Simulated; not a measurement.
# Grüneisen parameters and expansion of Be2C (Fm-3m)

Aim: how the vibrations of Be2C shift with volume, and the expansion that follows.

Experimental results on record:
- heat capacity C_P per formula unit 43.3 J/mol/K near room temperature (given in “High-Throughput Prediction of Finite-Temperature Properties using the Quasi-Harmonic Approximation”, 2016, arXiv:1603.06924)

Calculated with an electronic-structure code; DFT PBE, scalar-relativistic, plane waves, PAW.

The database entry behind the starting cell differs from later determinations by our own check (0.1 to 0.3 % short, probably kX units), so it need not match the best structure at ambient conditions.

## 1. The starting structure

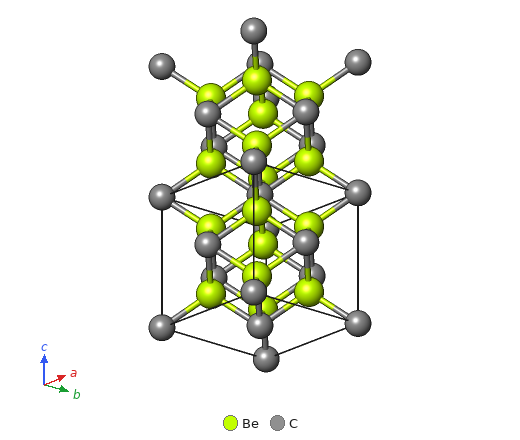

Start, viewed from a free direction; beryllium green, carbon grey. 1×1×2 cells are drawn. This picture shows the conventional cell, with its axes. Some periodic images of atoms are drawn too.

## 2. A first coarse run

A cheap single point shows whether the cell is a metal or an insulator and how far it is from rest; that sets the k-mesh and the occupations of what follows.

Contents of input.yaml:

```yaml
crystal:
  lattice:
    - [0.0, 2.165, 2.165]
    - [2.165, 0.0, 2.165]
    - [2.165, 2.165, 0.0]
  atoms:
    - { symbol: Be, position: [0.25, 0.25, 0.25] }
    - { symbol: Be, position: [0.75, 0.75, 0.75] }
    - { symbol: C, position: [0.0, 0.0, 0.0] }
kpoints:
  mp_grid: { grid: [8, 8, 8] }
hamiltonian:
  xc: pbe
scf:
  occupations: { method: gaussian, width: 0.1 }
output:
  forces: true
  stress: true
  eigenvalues: true
```

Run with:

```
$ dft run input.yaml --threads 4 --pin off --max-ram 8192MiB --backend cpu --events-out ev --progress --plain --runs-dir out
```

Numbers of over 12 decimals in the logs are rounded to 6 here.

What it wrote:

```text
Engine: dft, aarch64-unknown-linux-gnu
Pseudopotentials: kind: paw
Pseudopotential: Be, paw, valence charge 2, recommended cutoff 420 eV (normal), Be.paw
Pseudopotential: C, paw, valence charge 4, recommended cutoff 420 eV (normal), C.paw
Functional definition: PBE
  parameter kappa = 0.804
  parameter beta = 0.066725
  exchange = pbe_x(kappa = kappa, mu = beta*pi^2/3)
  correlation = pbe_c(beta = beta)
Crystal: 3 atoms, lattice volume = 20.296 Å³
Basis set: ecut = 420 eV, 411 PW (Γ), exchange–correlation on 48×48×48 points (8 copies of the dense FFT grid, shifted against one another)
Bands: 8, of which v1, the nominal top of the filled ones, is band 4 counted from 1 (3 counted from 0)
Symmetry: 48 space group operations
Space group: Fm-3m (ITA 225), of the structure as read, at distance tolerance 2.7e-5 Å
k-points: 29 of 512
Non-local potential: Be, projectors of the file, l = 0: 2, l = 1: 2, l = 2: 1
Non-local potential: C, projectors of the file, l = 0: 2, l = 1: 2, l = 2: 1
PAW form: soft (Blöchl's): semilocal exchange-correlation on the pseudo side does not see the compensation charge
PAW one-centre angular grid: Be, 110 points (default); XC on 64 Gauss nodes
PAW one-centre angular grid: C, 110 points (default); XC on 64 Gauss nodes
Initial density: superposition of atomic densities (neutral atoms: chi_scale 0, normalization atom), corrected by the library's trained network
Initial wavefunctions: pseudopotential atomic-orbital guess
Functional: x = pbe(κ = 0.804, μ = 0.219515), c = pbe(β = 0.066725)
SCF iter   1: F=—  HF=-437.171642 eV  |F-HF|=—  |Δ(HF+E_count)|=         —  Δρ=6.53e-4  dr2=1.76e-5  ethr=1.77e-3  ⟨swp⟩=5.1  Hψ=1698  notcnv=0
preconditioner: auto → none  [insulator: Δε(μ)=1.169 eV  Ē_g=13.909 eV  σ=0.100 eV  W_gap=1.00  n_scr=0 (ndim 8)  ℏωp=23.3 eV  f_vac=0.000  D(μ)=0.00/eV (n_scr^D=0)  ε∞_Penn≈3.8]
SCF iter   2: F=—  HF=-437.171869 eV  |F-HF|=—  |Δ(HF+E_count)|=   2.27e-4  Δρ=3.32e-4  dr2=4.85e-6  ethr=2.19e-7  ⟨swp⟩=2.3  Hψ=592  notcnv=0
SCF iter   3: F=—  HF=-437.171848 eV  |F-HF|=—  |Δ(HF+E_count)|=   2.11e-5  Δρ=1.31e-4  dr2=3.79e-6  ethr=6.06e-8  ⟨swp⟩=2.0  Hψ=348  notcnv=0
SCF iter   4: F=—  HF=-437.171847 eV  |F-HF|=—  |Δ(HF+E_count)|=   1.14e-6  Δρ=3.02e-5  dr2=1.86e-7  ethr=4.74e-8  ⟨swp⟩=2.3  Hψ=325  notcnv=0
iter 5 did not close the SCF: its close was put off for the readings that it lacked (scf_convergence_deferred on its scf_iter line)
SCF iter   5: F=-437.171847 eV  HF=-437.171847 eV  |F-HF|=1.43e-9  |Δ(HF+E_count)|=   4.14e-8  Δρ=4.14e-6  dr2=3.08e-9  ethr=2.33e-9  ⟨swp⟩=2.3  Hψ=331  notcnv=0
SCF iter   6: F=-437.171847 eV  HF=-437.171847 eV  |F-HF|=4.90e-11  |Δ(HF+E_count)|=  1.66e-10  Δρ=6.89e-7  dr2=8.72e-11  ethr=3.85e-11  ⟨swp⟩=1.2  Hψ=697  notcnv=0
SCF 1 converged in 6 iterations: F = -437.171847 eV  dr2 = 8.72e-11
  greatest PAW one-centre occupation: 0.622 electrons in one spin orbital (limit 2), on the C atom at site 2 (counted from 0), in its partial waves of l = 0
SCF converged after 6 iterations
Free energy (F): -437.171847 eV
Harris-Foulkes:  -437.171847 eV  (|F-HF|=4.90e-11)
Internal energy: -437.171847 eV  (E = F + TS)
E sigma→0 (E₀):  -437.171847 eV
Fermi energy:    10.164213 eV
--- Per-component energies (eV) ---
  E_band       = 25.181978
  E_kinetic    = 135.252539
  E_local      = -87.389046  (includes V_loc(G=0)·N_el)
  E_nonlocal   = 35.287996
  E_hartree    = 27.469318
  E_xc         = -89.287489
  E_vxc        = -103.426602  (∫ρ·V_xc dr)
  E_paw        = -218.372787  (= ΣΔE_a)
  E_vpaw       = -9.481631  (= ΣTr[D̂ρ^β])
  E_aug_tail   = 0.000007  (compensation charges beyond the density's cutoff)
  E_ewald      = -240.132385
  E_smearing   = -0.000000  (= −TS)
  E_closure    = 0.000000  (closes the sum)
  Σ components = -437.171847   (vs F -437.171847, Δ=0.00e0)
--- Forces (eV/Å), atoms counted from 1 ---
  atom   1  Be    -0.00000000    -0.00000000    -0.00000000
  atom   2  Be     0.00000000    -0.00000000     0.00000000
  atom   3  C     -0.00000000     0.00000000    -0.00000000
  max |Σ_I F_I| component: 5.55e-17 eV/Å
--- Stress (GPa, compression-positive) ---
       -0.226416       0.000000      -0.000000
        0.000000      -0.226416      -0.000000
        0.000000       0.000000      -0.226416
  P = ⅓ Tr σ = -0.2264 GPa (-2.264 kbar)
--- Band table (eV; the first three rows and the last of 29) ---
  k-point 0: bands = ["-5.4482", "9.5791", "9.5791", "9.5791", "13.7140", "13.7140", "13.7140", "16.3200"]
  k-point 1: bands = ["-5.1996", "7.7035", "9.1372", "9.1372", "14.3554", "14.3554", "14.8055", "16.9175"]
  k-point 2: bands = ["-4.4713", "4.7545", "8.4151", "8.4151", "15.0678", "15.0678", "15.7486", "18.1978"]
  k-point 28: bands = ["-1.5159", "3.3300", "3.6801", "3.6801", "15.2994", "17.7125", "19.1040", "19.1040"]
```

The job ended after 0.27 s (4 threads of Arm Neoverse V1, shared host; peak memory 0.25 GiB; 0.69 s of CPU time).

Reading the cycles: dr2 is the Hartree energy of the density residual (eV), the measure of convergence; HF is the Harris–Foulkes estimate of the energy, which meets the free energy F at convergence.

This step gave:

- pressure: -0.2264 GPa
- gap on the k-mesh: 1.170 eV
- volume per atom: 6.765 Å³

The start is under -0.23 GPa at this level and looks like an insulator or semiconductor on this mesh.

## 3. Finding the static equilibrium

The vibrations must be taken about the equilibrium of this functional, not about the starting cell, so the structure is relaxed.

input.yaml, the sections that differ from step 2:

```yaml
kpoints:
  mp_grid: { grid: [12, 12, 12] }
scf:
  occupations: { method: gaussian, width: 0.02 }
relax:
  adjacent_minimum: "off"
  f_tol: 0.005
  max_steps: 80
  cell: { stress_tol: 0.05 }
# crystal, hamiltonian, output: as in step 2
```

What it wrote:

```text
[...]
Crystal: 3 atoms, lattice volume = 20.296 Å³
Basis set: ecut = 420 eV, 411 PW (Γ), exchange–correlation on 48×48×48 points (8 copies of the dense FFT grid, shifted against one another)
Bands: 8, of which v1, the nominal top of the filled ones, is band 4 counted from 1 (3 counted from 0)
Symmetry: 48 space group operations
[...]
k-points: 72 of 1728
[...]
SCF iter   1: F=—  HF=-437.172161 eV  |F-HF|=—  |Δ(HF+E_count)|=         —  Δρ=6.55e-4  dr2=1.90e-5  ethr=1.77e-3  ⟨swp⟩=6.0  Hψ=4322  notcnv=0
[...]
SCF iter   6: F=-437.172357 eV  HF=-437.172357 eV  |F-HF|=1.71e-10  |Δ(HF+E_count)|=  9.17e-10  Δρ=1.19e-6  dr2=2.74e-10  ethr=7.36e-11  ⟨swp⟩=1.2  Hψ=1733  notcnv=0
SCF 1 converged in 6 iterations: F = -437.172357 eV  dr2 = 2.74e-10
[...]
relax step   1: F+E_penalty+E_count = -437.17235686 eV  Δ(F+E_penalty+E_count) = +0.000e0 eV  max|allowed force component| = 3.701e-17 eV/Å  Δτ_max = 0.0000 Å  P = -0.216 GPa  Ω = 20.296 Å³  (6 SCF iters, dr2 threshold 1.00e-7 eV, accepted)
Crystal: 3 atoms, lattice volume = 20.286 Å³
[...]
iter 1 solved again at ethr=1.73e-8 eV; its pass at ethr=3.10e-3 eV (dr2=1.38e-6 eV) is discarded
[...]
SCF iter   2: F=-437.172384 eV  HF=-437.172384 eV  |F-HF|=4.41e-8  |Δ(HF+E_count)|=   3.29e-5  Δρ=2.22e-5  dr2=8.53e-8  ethr=1.46e-9  ⟨swp⟩=2.7  Hψ=2123  notcnv=0
SCF 2 converged in 2 iterations: F = -437.172384 eV  dr2 = 8.53e-8
relax step   2: F+E_penalty+E_count = -437.17238428 eV  Δ(F+E_penalty+E_count) = -2.742e-5 eV  max|allowed force component| = 1.411e-16 eV/Å  Δτ_max = 0.0000 Å  P = -0.117 GPa  Ω = 20.286 Å³  energy of the carried Pulay correction = +1.720e-5 eV  (2 SCF iters, dr2 threshold 1.17e-7 eV, accepted)
Crystal: 3 atoms, lattice volume = 20.274 Å³
[...]
SCF iter   3: F=-437.172409 eV  HF=-437.172409 eV  |F-HF|=2.77e-9  |Δ(HF+E_count)|=   2.32e-8  Δρ=1.19e-5  dr2=3.01e-8  ethr=4.24e-10  ⟨swp⟩=4.0  Hψ=1692  notcnv=0
SCF 3 converged in 3 iterations: F = -437.172409 eV  dr2 = 3.01e-8
relax step   3: F+E_penalty+E_count = -437.17240869 eV  Δ(F+E_penalty+E_count) = -2.441e-5 eV  max|allowed force component| = 8.943e-17 eV/Å  Δτ_max = 0.0000 Å  P = -0.002 GPa  Ω = 20.274 Å³  energy of the carried Pulay correction = +3.733e-5 eV  (3 SCF iters, dr2 threshold 3.39e-8 eV, accepted)
[...]
SCF iter   4: F=-437.172409 eV  HF=-437.172409 eV  |F-HF|=2.90e-12  |Δ(HF+E_count)|=  5.99e-10  Δρ=2.79e-7  dr2=1.14e-11  ethr=1.00e-12  ⟨swp⟩=4.1  Hψ=2475  notcnv=0
SCF 4 converged in 4 iterations: F = -437.172409 eV  dr2 = 1.14e-11
relax step   4: F+E_penalty+E_count = -437.17240869 eV  Δ(F+E_penalty+E_count) = -1.857e-9 eV  max|allowed force component| = 1.326e-16 eV/Å  Δτ_max = 0.0000 Å  P = -0.004 GPa  Ω = 20.274 Å³  stress off target by 3.55e-3 GPa  SCF on the basis re-selected at this cell (its energy is not comparable with the rows above)  (4 SCF iters)
basis re-selected at this cell: Δ(F+E_penalty+E_count) = -1.857e-9 eV, ΔP = -0.002 GPa vs the last step (what re-selecting the basis moved, of the pressure what is left beyond the Pulay correction that the steps carried, after the strain that the cell walked since its last selection, with what the two solves' SCF thresholds leave and, on support functions, any second-order correction that the steps lacked; it is no m [...]
SCF converged after 4 iterations
Free energy (F): -437.172409 eV
[...]
Internal energy: -437.172409 eV  (E = F + TS)
E sigma→0 (E₀):  -437.172409 eV
Fermi energy:    10.176358 eV
[...]
--- Stress (GPa, compression-positive) ---
       -0.003552      -0.000000      -0.000000
       -0.000000      -0.003552      -0.000000
       -0.000000      -0.000000      -0.003552
  P = ⅓ Tr σ = -0.0036 GPa (-0.036 kbar)
--- Band table (eV; the first three rows and the last of 72) ---
[...]
--- Relaxed structure (3 steps of the walk, 3 accepted, 1 SCFs on fresh bases) ---
  F+E_penalty+E_count = -437.17240869 eV   max|allowed force component| = 1.326e-16 eV/Å   (the final SCF, on the basis selected at the relaxed cell)
  cell:  # Å, volume = 20.2743 Å³
    - [0, 2.164240, 2.164240]
    - [2.164240, 0, 2.164240]
    - [2.164240, 2.164240, 0]
  atoms:
    - { symbol: Be, position: [0.25, 0.25, 0.25] }
    - { symbol: Be, position: [0.75, 0.75, 0.75] }
    - { symbol: C, position: [0, 0, 0] }
```

It took 1.4 s on 4 threads; peak memory 0.29 GiB.

Little changed from the start: no atom moved by 0.005 Å and no cell edge by 0.1 %.

Numbers from this step:

* pressure: -0.003552 GPa
* gap on the k-mesh: 1.171 eV
* volume per atom: 6.758 Å³

## 4. Relaxing to small residual forces and stress

The relaxation is repeated with tighter thresholds on force and stress, since phonons are sensitive to what is left; a change of mesh or smearing in the input moves the cell too.

input.yaml, the sections that differ from step 3:

```yaml
crystal:
  lattice:
    - [0.0, 2.1642401189, 2.1642401189]
    - [2.1642401189, 0.0, 2.1642401189]
    - [2.1642401189, 2.1642401189, 0.0]
  atoms:
    - { symbol: Be, position: [0.25, 0.25, 0.25] }
    - { symbol: Be, position: [0.75, 0.75, 0.75] }
    - { symbol: C, position: [0.0, 0.0, 0.0] }
scf:
  occupations: { method: fixed }
relax:
  adjacent_minimum: "off"
  f_tol: 0.001
  max_steps: 60
  cell: { stress_tol: 0.01 }
# kpoints, hamiltonian, output: as in step 3
```

What it wrote:

```text
[...]
Crystal: 3 atoms, lattice volume = 20.274 Å³
Basis set: ecut = 420 eV, 411 PW (Γ), exchange–correlation on 48×48×48 points (8 copies of the dense FFT grid, shifted against one another)
Bands: 8, of which v1, the nominal top of the filled ones, is band 4 counted from 1 (3 counted from 0)
Symmetry: 48 space group operations
[...]
k-points: 72 of 1728
[...]
--- Band table (eV; the first three rows and the last of 72) ---
[...]
--- Relaxed structure (1 steps of the walk, 1 accepted, 1 SCFs on fresh bases) ---
[...]
cell:  # Å, volume = 20.2743 Å³
    - [0.0, 2.1642401189, 2.1642401189]
    - [2.1642401189, 0.0, 2.1642401189]
    - [2.1642401189, 2.1642401189, 0.0]
  atoms:
    - { symbol: Be, position: [0.25, 0.25, 0.25] }
    - { symbol: Be, position: [0.75, 0.75, 0.75] }
    - { symbol: C, position: [0.0, 0.0, 0.0] }
[key lines of the parts left out:]
SCF converged after 4 iterations
Free energy (F): -437.172409 eV
Fermi energy:    9.590878 eV
P = ⅓ Tr σ = -0.0036 GPa (-0.036 kbar)
```

Run time: 0.82 s. Hardware: 4 threads; peak memory 0.28 GiB; 2.6 s of CPU time.

Little changed from the start: no atom moved by 0.005 Å and no cell edge by 0.1 %.

This step gave:

```yaml
pressure: -0.003561 GPa
```

The residual pressure is -0.0036 GPa, small enough for phonons.

(Part 1 of 3 ends here.)

[Logs are printed without paths, hosts, clocks, repeated set-up lines and the standing remarks that a program may print on its own settings, such as how far it seeks lower states.]

[Hosts, paths, dates, database ids (printed as entryN), source tags and the programs' standing remarks are cut or masked in the printed files.]

[A step with changed settings may run another functional than the one named; its input shows which.]

[Of the runs on displaced cells, only some may be shown.]
